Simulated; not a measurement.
# Zn_K in KI by PBEsol and r²SCAN

Zn on a K site (Zn_K) in KI (Fm3̄m), in a supercell of 54 atoms, run with PBEsol and with r²SCAN, both on PBEsol geometries, the first with 2 × 2 × 2 k-points, the second with 1 × 1 × 1 k-points. Chemical potentials are those of the pure elements in each functional. For K that is the K-rich limit. Other conditions shift all charge states alike, by an amount that depends on the compounds of Zn too. Each panel has its own valence edge at zero. The table lists the levels that lie inside the gap in both.

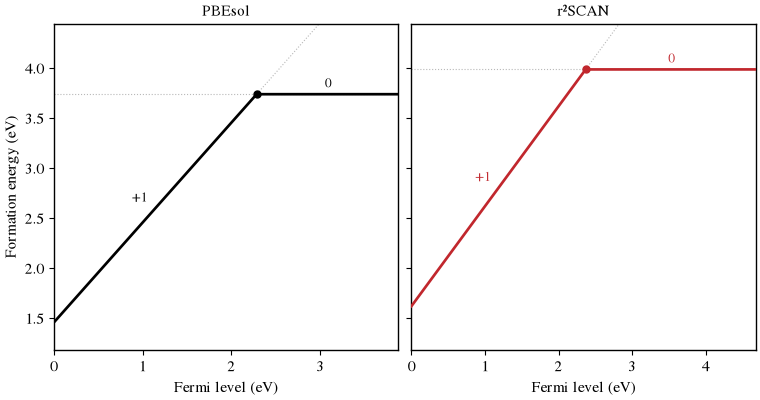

| level above the valence edge (eV) | PBEsol | r²SCAN |
| --- | --- | --- |
| ε(+1/0) | 2.28 | 2.37 |
| gap | 3.88 | 4.68 |

The gap opens from 3.88 eV in PBEsol to 4.68 eV in r²SCAN. Through the gap the lowest state goes +1 → 0 in both. ε(+1/0) moves up by 0.08 eV, counted from each one's valence edge. Under these conditions the neutral defect costs 3.74 eV in PBEsol and 3.98 eV in r²SCAN. The k-points differ too, so differences of a tenth of an eV needn't come from the functional. Charge states from +1 to 0 were run. Dotted lines continue the other charge states.

Values given without a source come from calculations.

Wall times in the study that this comes from, which may hold more runs than are used here, all on 4 threads of Arm Neoverse V2, shared host:

| run | level | formula | atoms | charge | k-mesh | cutoff | runs | wall time |
| --- | --- | --- | --- | --- | --- | --- | --- | --- |
| relaxation of atoms | PBEsol, spin-polarised | K26ZnI27 | 54 | 0 | 1×1×1 | 420 eV | 1 | 6.9 min |
| relaxation of atoms | PBEsol | K26ZnI27 | 54 | +1 | 1×1×1 | 420 eV | 1 | 4.1 min |
| SCF | PBEsol | KI | 54 | 0 | 1×1×1 | 420 eV | 1 | 40 s |
| SCF and bands | PBEsol | KI | 2 | 0 | 7×7×7 | 420 eV | 2 | 1 to 1.1 s each |
| SCF and fields at the nuclei, from a saved state | PBEsol, spin-polarised | K26ZnI27 | 54 | 0 | 2×2×2 | 420 eV | 1 | 12 min |
| SCF, from a saved state | PBEsol | K26ZnI27 | 54 | +1 | 2×2×2 | 420 eV | 1 | 5.7 min |
| SCF, from a saved state | PBEsol, spin-polarised | K26ZnI27 | 54 | 0 | 2×2×2 | 420 eV | 1 | 12 min |
| SCF | PBEsol | KI | 54 | 0 | 2×2×2 | 420 eV | 1 | 92 s |
| place-levels (post-processing) | PBEsol | K26ZnI27 | 54 | 0 | – | – | 1 | 0.22 s |
| SCF | r2SCAN, spin-polarised | K26ZnI27 | 54 | 0 | 1×1×1 | 500 eV | 1 | 5.9 min |
| SCF | r2SCAN | K26ZnI27 | 54 | +1 | 1×1×1 | 500 eV | 1 | 2.3 min |
| SCF and bands | r2SCAN | KI | 2 | 0 | 3×3×3 | 500 eV | 1 | 1.9 s |
| place-levels (post-processing) | r2SCAN | K26ZnI27 | 54 | 0 | – | – | 1 | 0.11 s |

Each time is that of one step. Some steps read the files of earlier runs, which need not all be listed here.
